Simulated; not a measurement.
# Ga₂As₂S (slab): what the fields show

```cif
data_structure
_symmetry_space_group_name_H-M 'P 1'
_symmetry_Int_Tables_number 1
_cell_length_a 4.0137
_cell_length_b 4.0137
_cell_length_c 21.4412
_cell_angle_alpha 90.000
_cell_angle_beta 90.000
_cell_angle_gamma 120.000
_cell_volume 299.14
loop_
_atom_site_label
_atom_site_type_symbol
_atom_site_fract_x
_atom_site_fract_y
_atom_site_fract_z
_atom_site_occupancy
As1 As 0.00000 0.00000 0.18656 1
Ga1 Ga 0.33333 0.66667 0.22477 1
As2 As 0.33333 0.66667 0.34874 1
Ga2 Ga 0.66667 0.33333 0.37970 1
S1 S 0.11111 0.22222 0.49630 1
```

A point of a scan over the structure, not its minimum; not relaxed (largest force 1.2 eV/Å); PAW files of the earlier set (soft_1); spin-polarised.

Level of theory: DFT PBE+D3(BJ), scalar-relativistic, plane waves, PAW.

Core electrons are frozen (PAW), and the valence fields are smoothed inside the atomic spheres.

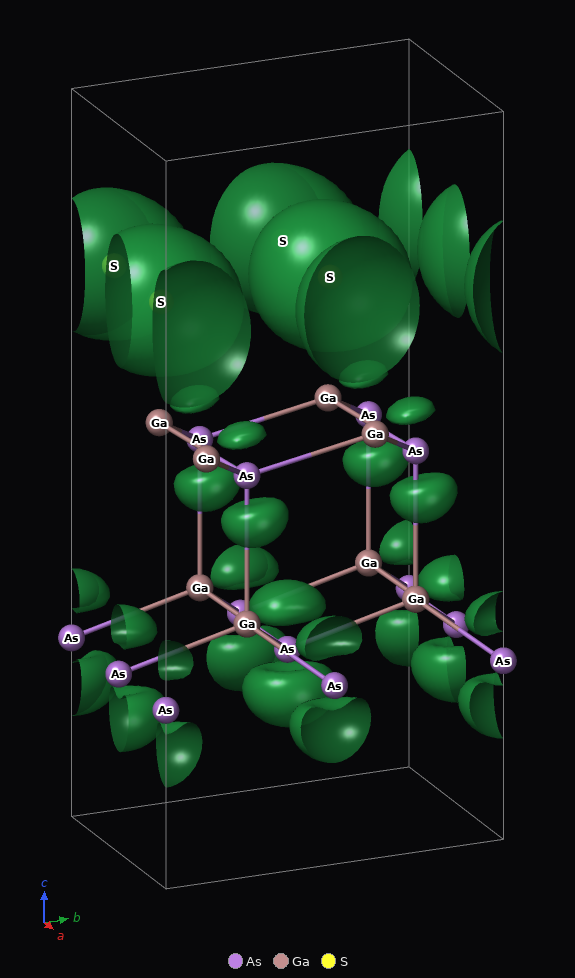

Figure 1. Isosurfaces of the magnetisation density (up minus down) at +0.03 (green) and −0.03 e/Å³ (red), seen slightly off an axis. Sticks mark near contacts.

### Where is the spin, and how is it ordered?

The spin density sits on S: +1.3 μB in one cell of 5 atoms, with smaller moments on other sites: As (up to +0.14 μB): a single local moment. The cell of the calculation (5 atoms) carries 1.9 μB of net spin moment. Only one sign reaches the isovalue.

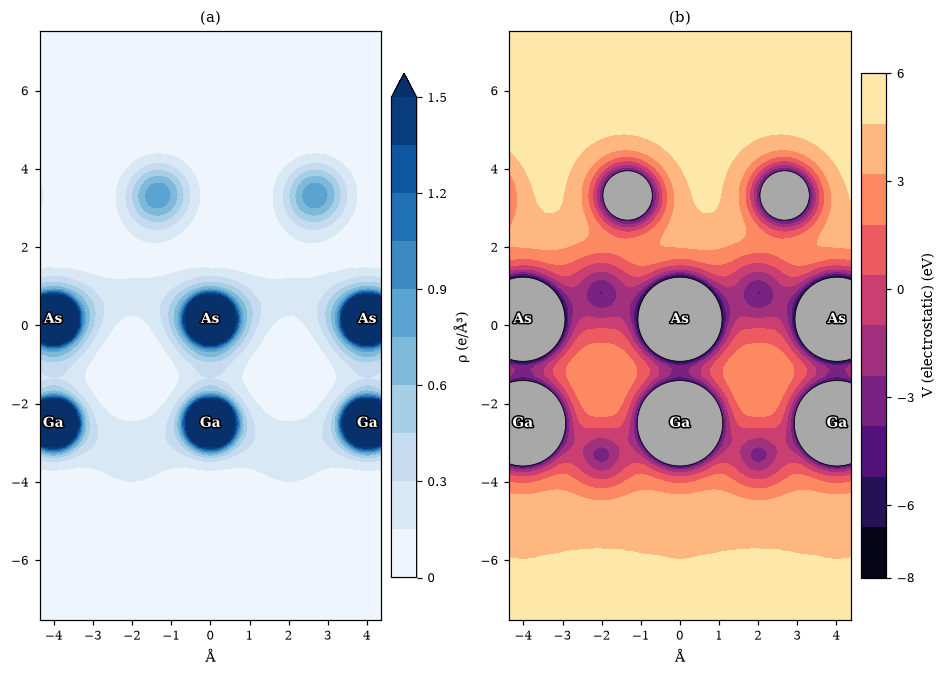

Figure 2. (a) valence pseudo-density; (b) electrostatic potential energy of an electron on the (11̄0) plane of the calculation cell, a cut from vacuum to vacuum. Grey discs cover the atomic cores in the potential map.

### Read the bonding off the picture.

Atoms in the plane: Ga and As.
Atoms just off the plane (S, 0.8 Å away) can leave unmarked features too.
Ga–As (2.66 Å): the density is about 0.37 e/Å³ at the midpoint, with its minimum of 0.29 e/Å³ about 1.2 Å from Ga.
The density dies away to nearly zero in the vacuum.
Outside the cores the potential energy rises away from the atoms and is highest in the vacuum; its zero is arbitrary.

### Does the calculation make it a metal, or give it a gap?

It is metallic or semimetallic at this level of theory: no gap opens.

Timing: the PBE+D3(BJ) single point behind this (5 atoms in its input) needed 98 s of wall time on one thread of Arm Neoverse V2, with a peak memory of 0.72 GiB. Launch command: `dft run input.yaml --threads 1 --pin off --max-ram 3072MiB --backend cpu --events-out ev --progress --plain --runs-dir out`. The host was shared with other jobs. The program was a development build.
